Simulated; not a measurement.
**LiFeP: parallel and opposed starts**

Wanted: the moments of LiFeP and the energy of each order that was tried.

Main program and level: unnamed code; PBEsol; plane-wave spin-polarised DFT, collinear, default PAW files, self-consistent single point.

## (1) Set-up

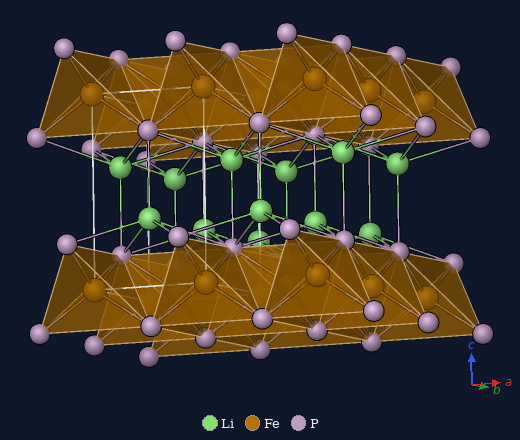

The cell as given, slightly off an axis (lithium green, iron orange, phosphorus pink). 2×2×1 cells are drawn. Some periodic images of atoms are drawn too.

## (2) Start 1: ferro ++

A self-consistent run from these starting moments shows which magnetic state they lead to.

All moments start parallel, the simplest order.

The input, input.yaml:

```yaml
crystal:
  lattice:
    - [3.6669254, 0.0, 0.0]
    - [0.0, 3.6669254, 0.0]
    - [0.0, 0.0, 5.82930352]
  atoms:
    - { symbol: Li, position: [0.0, 0.5, 0.65453739] }
    - { symbol: Li, position: [0.5, 0.0, 0.34546261] }
    - { symbol: Fe, position: [0.0, 0.0, 0.0], spin: 2.8 }
    - { symbol: Fe, position: [0.5, 0.5, 0.0], spin: 2.8 }
    - { symbol: P, position: [0.5, 0.0, 0.79578922] }
    - { symbol: P, position: [0.0, 0.5, 0.20421078] }
magnetization:
  spin_polarized: true
kpoints:
  mp_grid: { grid: [10, 10, 6] }
hamiltonian:
  xc: pbesol
scf:
  occupations: { method: fermi_dirac, width: 0.15 }
  lower_state_search: "off"
checkpoint:
  write: ground.run
  compress: false
  write_wavefunctions: false
  write_every: 100000
```

Started as:

```
> dft run input.yaml --threads 8 --pin off --max-ram 15360MiB --backend cpu --events-out ev --progress --plain --runs-dir out
```

Numbers of over 12 decimals in the logs are rounded to 6 here.

What it wrote:

```text
band count auto-derived: 34 (N_el = 48.0; filled up to band 24; 33 by the electrons, moments and atoms)
Engine: dft, aarch64-unknown-linux-gnu
Pseudopotentials: kind: paw
Pseudopotential: Li, paw, valence charge 3, recommended cutoff 420 eV (normal), Li.paw
Pseudopotential: Fe, paw, valence charge 16, recommended cutoff 420 eV (normal), Fe.paw
Pseudopotential: P, paw, valence charge 5, recommended cutoff 420 eV (normal), P.paw
Functional definition: PBEsol
  exchange = pbesol_x
  correlation = pbesol_c
Crystal: 6 atoms, lattice volume = 78.383 Å³
Basis set: ecut = 420 eV, 1531 PW (Γ)
Bands: 34, of which v1, the nominal top of the filled ones, is band 24 counted from 1 (23 counted from 0)
Symmetry: 16 space group operations
Space group: P4/nmm (ITA 129), of the structure as read, at distance tolerance 4.3e-5 Å
Magnetic group: BNS 129.411 (UNI 1071), of the structure as read, at distance tolerance 4.3e-5 Å
k-points: 84 of 600
Non-local potential: Li, projectors of the file, l = 0: 3, l = 1: 2, l = 2: 1
Non-local potential: Fe, projectors of the file, l = 0: 3, l = 1: 2, l = 2: 3, l = 3: 1
Non-local potential: P, projectors of the file, l = 0: 2, l = 1: 2, l = 2: 2
PAW form: soft (Blöchl's): semilocal exchange-correlation on the pseudo side does not see the compensation charge
PAW frozen core: Fe, regenerated for the run's functional, and the local potential with it (the file was generated under x = pbe(κ = 0.804, μ = 0.219515), c = pbe(β = 0.066725))
PAW frozen core: P, regenerated for the run's functional, and the local potential with it (the file was generated under x = pbe(κ = 0.804, μ = 0.219515), c = pbe(β = 0.066725))
PAW one-centre angular grid: Li, 110 points (default); XC on 64 Gauss nodes
PAW one-centre angular grid: Fe, 590 points (default); XC on 64 Gauss nodes
PAW one-centre angular grid: P, 110 points (default); XC on 64 Gauss nodes
Initial density: superposition of atomic densities (chi_scale 0.1, normalization cell, long waves kept (reshape's long-wave potential 0.02 eV rms))
Starting moments: Σ|m| = 5.6 μB on 2 of 6 sites
Initial wavefunctions: pseudopotential atomic-orbital guess
Functional: x = pbesol(κ = 0.804, μ = 0.123457), c = pbesol(β = 0.046)
SCF iter   1: F=—  HF=-10788.801187 eV  |F-HF|=—  |Δ(HF+E_count)|=         —  Δρ=1.38e-1 (↑4.73e-2 ↓1.38e-1)  dr2=1.85e1  dr2_m=5.66e0  M=2.055 μB ∫|m|=2.657 μB  β_m=0.30  ethr=3.10e-3  ⟨swp⟩=6.8  Hψ=25660  notcnv=0  defer=29
preconditioner: auto → Kerker (q_TF=auto, 2.514 Å⁻¹)  [metal: Δε(μ)=0.001 eV  Ē_g=8.849 eV  σ=0.150 eV  W_gap=0.00  n_scr=20 (ndim 8)  ℏωp=22.2 eV  f_vac=0.000  D(μ)=4.03/eV (n_scr^D=36)]
spin=Collinear: Kerker preconditioning applied to the charge; magnetization (m = ρ↑ − ρ↓) channel mixes plain (no charge-response kernel on spin).
SCF iter   2: F=—  HF=-10787.958758 eV  |F-HF|=—  |Δ(HF+E_count)|=   8.42e-1  Δρ=9.71e-2 (↑9.71e-2 ↓4.62e-2)  dr2=2.71e0  dr2_m=3.32e0  M=1.977 μB ∫|m|=2.567 μB  β_m=0.30  ethr=3.10e-3  ⟨swp⟩=3.3  Hψ=13114  notcnv=0  defer=290
SCF iter   3: F=—  HF=-10787.931909 eV  |F-HF|=—  |Δ(HF+E_count)|=   2.68e-2  Δρ=6.50e-2 (↑6.26e-2 ↓6.50e-2)  dr2=2.47e0  dr2_m=2.77e0  M=1.471 μB ∫|m|=2.152 μB  β_m=0.30  ethr=3.10e-3  ⟨swp⟩=2.4  Hψ=9615  notcnv=0  defer=228
SCF iter   4: F=—  HF=-10787.714982 eV  |F-HF|=—  |Δ(HF+E_count)|=   2.17e-1  Δρ=4.97e-2 (↑4.97e-2 ↓4.15e-2)  dr2=2.64e-1  dr2_m=1.45e0  M=1.478 μB ∫|m|=2.077 μB  β_m=0.30  ethr=3.10e-3  ⟨swp⟩=3.2  Hψ=9862  notcnv=0  defer=228
SCF iter   5: F=—  HF=-10787.814217 eV  |F-HF|=—  |Δ(HF+E_count)|=   9.92e-2  Δρ=4.37e-2 (↑4.15e-2 ↓4.37e-2)  dr2=1.12e-1  dr2_m=1.30e0  M=1.147 μB ∫|m|=1.761 μB  β_m=0.30  ethr=5.50e-4  ⟨swp⟩=2.0  Hψ=7475  notcnv=0  defer=205
SCF iter   6: F=—  HF=-10787.902072 eV  |F-HF|=—  |Δ(HF+E_count)|=   8.79e-2  Δρ=3.78e-2 (↑3.45e-2 ↓3.78e-2)  dr2=2.67e-2  dr2_m=9.34e-1  M=0.992 μB ∫|m|=1.564 μB  β_m=0.30  ethr=2.33e-4  ⟨swp⟩=2.1  Hψ=8163  notcnv=0  defer=203
SCF iter   7: F=—  HF=-10787.981450 eV  |F-HF|=—  |Δ(HF+E_count)|=   7.94e-2  Δρ=3.30e-2 (↑2.83e-2 ↓3.30e-2)  dr2=3.70e-2  dr2_m=6.71e-1  M=0.869 μB ∫|m|=1.392 μB  β_m=0.30  ethr=5.56e-5  ⟨swp⟩=1.7  Hψ=6093  notcnv=0  defer=203
SCF iter   8: F=—  HF=-10788.033496 eV  |F-HF|=—  |Δ(HF+E_count)|=   5.20e-2  Δρ=2.54e-2 (↑2.54e-2 ↓2.45e-2)  dr2=2.12e-3  dr2_m=4.46e-1  M=0.806 μB ∫|m|=1.270 μB  β_m=0.30  ethr=5.56e-5  ⟨swp⟩=2.2  Hψ=7707  notcnv=0  defer=203
SCF iter   9: F=—  HF=-10788.070532 eV  |F-HF|=—  |Δ(HF+E_count)|=   3.70e-2  Δρ=2.13e-2 (↑2.11e-2 ↓2.13e-2)  dr2=3.42e-4  dr2_m=3.23e-1  M=0.725 μB ∫|m|=1.144 μB  β_m=0.30  ethr=4.41e-6  ⟨swp⟩=2.1  Hψ=8652  notcnv=0  defer=203
SCF iter  10: F=—  HF=-10788.097417 eV  |F-HF|=—  |Δ(HF+E_count)|=   2.69e-2  Δρ=1.82e-2 (↑1.82e-2 ↓1.76e-2)  dr2=3.29e-4  dr2_m=2.30e-1  M=0.664 μB ∫|m|=1.038 μB  β_m=0.30  ethr=7.13e-7  ⟨swp⟩=2.4  Hψ=10096  notcnv=0  defer=202
[...]
spin-set hold released at iteration 10 (site moments contracting): the magnetisation degrees of freedom join the quasi-Newton model from the next iteration; the mixer history was flushed
[...]
SCF iter  14: F=—  HF=-10788.181420 eV  |F-HF|=—  |Δ(HF+E_count)|=   3.34e-3  Δρ=1.42e-3 (↑8.65e-4 ↓1.42e-3)  dr2=5.01e-4  dr2_m=9.09e-4  M=0.087 μB ∫|m|=0.130 μB  β_m=0.86  ethr=5.32e-7  ⟨swp⟩=2.4  Hψ=9944  notcnv=0  defer=210
SCF iter  15: F=—  HF=-10788.182564 eV  |F-HF|=—  |Δ(HF+E_count)|=   1.14e-3  Δρ=3.31e-4 (↑3.31e-4 ↓1.71e-4)  dr2=1.66e-4  dr2_m=1.17e-5  M=0.010 μB ∫|m|=0.013 μB  β_m=0.93  ethr=5.32e-7  ⟨swp⟩=2.3  Hψ=9856  notcnv=0  defer=211
SCF iter  16: F=—  HF=-10788.182561 eV  |F-HF|=—  |Δ(HF+E_count)|=   2.41e-6  Δρ=8.90e-5 (↑5.58e-5 ↓8.90e-5)  dr2=3.53e-6  dr2_m=2.11e-6  M=-0.003 μB ∫|m|=0.004 μB  β_m=0.82  ethr=3.46e-7  ⟨swp⟩=1.5  Hψ=6363  notcnv=0  defer=213
SCF iter  17: F=—  HF=-10788.182557 eV  |F-HF|=—  |Δ(HF+E_count)|=   3.89e-6  Δρ=5.60e-5 (↑5.60e-5 ↓1.24e-5)  dr2=2.34e-6  dr2_m=6.79e-7  M=-0.002 μB ∫|m|=0.003 μB  β_m=0.89  ethr=7.35e-9  ⟨swp⟩=2.2  Hψ=8832  notcnv=0  defer=213
SCF iter  18: F=—  HF=-10788.182558 eV  |F-HF|=—  |Δ(HF+E_count)|=   3.27e-7  Δρ=2.04e-5 (↑2.04e-5 ↓1.01e-5)  dr2=8.62e-7  dr2_m=2.36e-8  M=-0.000 μB ∫|m|=0.000 μB  β_m=0.90  ethr=4.88e-9  ⟨swp⟩=1.6  Hψ=6168  notcnv=0  defer=213
iter 19 did not close the SCF: its close was put off for a magnetic moment that had not settled (scf_convergence_deferred on its scf_iter line)
SCF iter  19: F=-10788.182558 eV  HF=-10788.182558 eV  |F-HF|=5.10e-9  |Δ(HF+E_count)|=   5.59e-8  Δρ=2.62e-6 (↑2.62e-6 ↓1.47e-6)  dr2=1.29e-8  dr2_m=1.82e-9  M=0.000 μB ∫|m|=0.000 μB  β_m=0.95  ethr=2.08e-10  ⟨swp⟩=1.7  Hψ=12874  notcnv=0
iter 20 did not close the SCF: its close was put off for a magnetic moment that had not settled (scf_convergence_deferred on its scf_iter line)
SCF iter  20: F=-10788.182558 eV  HF=-10788.182558 eV  |F-HF|=4.51e-9  |Δ(HF+E_count)|=  8.73e-11  Δρ=1.33e-6 (↑7.69e-7 ↓1.33e-6)  dr2=5.24e-9  dr2_m=8.70e-11  M=0.000 μB ∫|m|=0.000 μB  β_m=0.91  ethr=2.69e-11  ⟨swp⟩=1.0  Hψ=14014  notcnv=0
SCF iter  21: F=-10788.182558 eV  HF=-10788.182558 eV  |F-HF|=8.20e-10  |Δ(HF+E_count)|=  3.46e-10  Δρ=5.54e-7 (↑5.03e-7 ↓5.54e-7)  dr2=9.10e-10  dr2_m=8.26e-12  M=0.000 μB ∫|m|=0.000 μB  ethr=1.09e-11  ⟨swp⟩=1.0  Hψ=11997  notcnv=0
WARN: the starting moments were not kept: the SCF closed with an absolute magnetisation of 4.2e-6 μB, where they sum to 5.6 μB in size (2 sites). That is at most 0.1 of that sum. Measured as dr2_m measures the in/out step, that magnetisation stands 2.1e-12 eV from none, at or under the dr2_threshold of 1.0e-7 eV: it is no larger than a step whose dr2_m would equal this threshold. The system may hold no moment; this S [...]
SCF 1 converged in 21 iterations: F = -10788.182558 eV  dr2 = 9.10e-10
  greatest PAW one-centre occupation: 1.001 electrons in one spin orbital (limit 2), on the Fe atom at site 3 (counted from 0), in its partial waves of l = 1
SCF converged after 21 iterations
Magnetization: 0.0000 μB (24.0000 up, 24.0000 down)
Absolute magnetization: 0.0000 μB (∫|ρ↑−ρ↓|, with the PAW one-centre terms)
Spin contamination: 0.0000 ħ² per cell (⟨S²⟩ above its minimum at these occupations)
Per-site moments (μB) at R_I (Å): [(-1.2256931210738942e-7, 1.082850), (-1.225693119240659e-7, 1.082850), (1.972718744926816e-7, 0.901730), (1.972718745882998e-7, 0.901730), (3.402317014829022e-7, 0.901730), (3.40231701334283e-7, 0.901730)]
Free energy (F): -10788.182558 eV
Harris-Foulkes:  -10788.182558 eV  (|F-HF|=8.20e-10)
Internal energy: -10787.959809 eV  (E = F + TS)
E sigma→0 (E₀):  -10788.071183 eV
Entropy (-TS):   -0.222749 eV (-37.125 meV/atom)
Fermi energy:    9.944574 eV
--- Per-component energies (eV) ---
  E_band       = -787.865370
  E_kinetic    = 909.230430
  E_local      = -8285.585267  (includes V_loc(G=0)·N_el)
  E_nonlocal   = 432.377033
  E_hartree    = 3623.978753
  E_xc         = -384.955229
  E_vxc        = -461.697523  (∫ρ·V_xc dr)
  E_paw        = -3814.780625  (= ΣΔE_a)
  E_vpaw       = -630.145486  (= ΣTr[D̂ρ^β])
  E_aug_tail   = 0.001484  (compensation charges beyond the density's cutoff)
  E_ewald      = -3268.676983
  E_core_change = 0.450595  (= ΣΔE_core)
  E_smearing   = -0.222749  (= −TS)
  E_closure    = -0.000000  (closes the sum)
  Σ components = -10788.182558   (vs F -10788.182558, Δ=0.00e0)
```

Wall time 8.7 s (8 threads of Arm Neoverse V1, shared host); peak memory 0.65 GiB; 58 s of CPU time.

The site moment vanishes on all atoms.

The run ends non-magnetic by the rule used here (no moment over 0.15 μB; the largest is 0.000).

## (3) Start 2: antiferro +−

Now an order with opposed moments, at the same cutoff and smearing.

Changes to input.yaml since step 2:

```diff
@@ -9,3 +9,3 @@
     - { symbol: Fe, position: [0.0, 0.0, 0.0], spin: 2.8 }
-    - { symbol: Fe, position: [0.5, 0.5, 0.0], spin: 2.8 }
+    - { symbol: Fe, position: [0.5, 0.5, 0.0], spin: -2.8 }
     - { symbol: P, position: [0.5, 0.0, 0.79578922] }
```

What it wrote:

```text
[...]
Crystal: 6 atoms, lattice volume = 78.383 Å³
Basis set: ecut = 420 eV, 1531 PW (Γ)
Bands: 34, of which v1, the nominal top of the filled ones, is band 24 counted from 1 (23 counted from 0)
Symmetry: 8 space group operations
[...]
k-points: 84 of 600 (time reversal used)
[...]
Starting moments: Σ|m| = 5.6 μB on 2 of 6 sites
Starting magnetic order: antiferromagnet; an inversion exchanges its spin sublattices: spin-degenerate at every k-point
[...]
SCF iter   1: F=—  HF=-10789.281487 eV  |F-HF|=—  |Δ(HF+E_count)|=         —  Δρ=9.45e-2 (↑9.45e-2 ↓9.45e-2)  dr2=1.60e1  dr2_m=4.63e0  M=0.000 μB ∫|m|=2.835 μB  β_m=0.30  ethr=3.10e-3  ⟨swp⟩=6.4  Hψ=25652  notcnv=0  defer=84
[...]
SCF iter  28: F=-10788.182558 eV  HF=-10788.182558 eV  |F-HF|=8.44e-10  |Δ(HF+E_count)|=  8.19e-11  Δρ=6.62e-7 (↑3.77e-7 ↓6.62e-7)  dr2=8.35e-10  dr2_m=2.70e-11  M=-0.000 μB ∫|m|=0.000 μB  ethr=4.97e-12  ⟨swp⟩=1.0  Hψ=11901  notcnv=0
[...]
SCF 1 converged in 28 iterations: F = -10788.182558 eV  dr2 = 8.35e-10
[...]
SCF converged after 28 iterations
Magnetization: -0.0000 μB (24.0000 up, 24.0000 down)
Absolute magnetization: 0.0000 μB (∫|ρ↑−ρ↓|, with the PAW one-centre terms)
[...]
Per-site moments (μB) at R_I (Å): [(1.2663252001321332e-7, 1.082850), (1.2663251990537144e-7, 1.082850), (-3.3351221148813577e-6, 0.901730), (-9.95908281747201e-6, 0.901730), (5.526615618897123e-7, 0.901730), (5.526615620171774e-7, 0.901730)]
Free energy (F): -10788.182558 eV
[...]
Internal energy: -10787.959808 eV  (E = F + TS)
E sigma→0 (E₀):  -10788.071183 eV
Entropy (-TS):   -0.222750 eV (-37.125 meV/atom)
Fermi energy:    9.944588 eV
[...]
```

It took 18 s on 8 threads; peak memory 0.64 GiB; 2.2 min of CPU time.

The site moment vanishes on all atoms.

The run ends non-magnetic by the rule used here (no moment over 0.15 μB; the largest is 0.000).

## (4) What came out

```
lowest state found        : non-magnetic
starts that kept a moment : 0 of 2
```

**Reading.** None of the 2 starts keeps a moment, so these runs find no magnetism at this level; orders in larger cells may still exist. The runs' energies spread over under 0.001 meV an atom.

Caveats: Only free energies at a smearing of 0.15 eV are compared; with states at the Fermi level the differences shift at zero width. Only 1 distinct collinear end states were compared; further patterns, canted and longer-period orders are not in the ranking. The cell is a computed entry of a database, at its computed volume; whether it is the phase that this substance takes at low temperature was not checked, so the results belong to this structure alone. The program's own search for lower states was off in the run that this rests on.

[Logs and program files are shortened in this print: banners, set-up blocks, solver, clock and traceback lines can be left out without a mark of their own.]

[Logs are printed without paths, hosts, clocks, repeated set-up lines and the standing remarks that a program may print on its own settings, such as how far it seeks lower states.]

[Hosts, paths, dates, database ids (printed as entryN), source tags and the programs' standing remarks are cut or masked in the printed files.]

[Where a cell is said to come from a database of computed structures, the database is the Materials Project.]
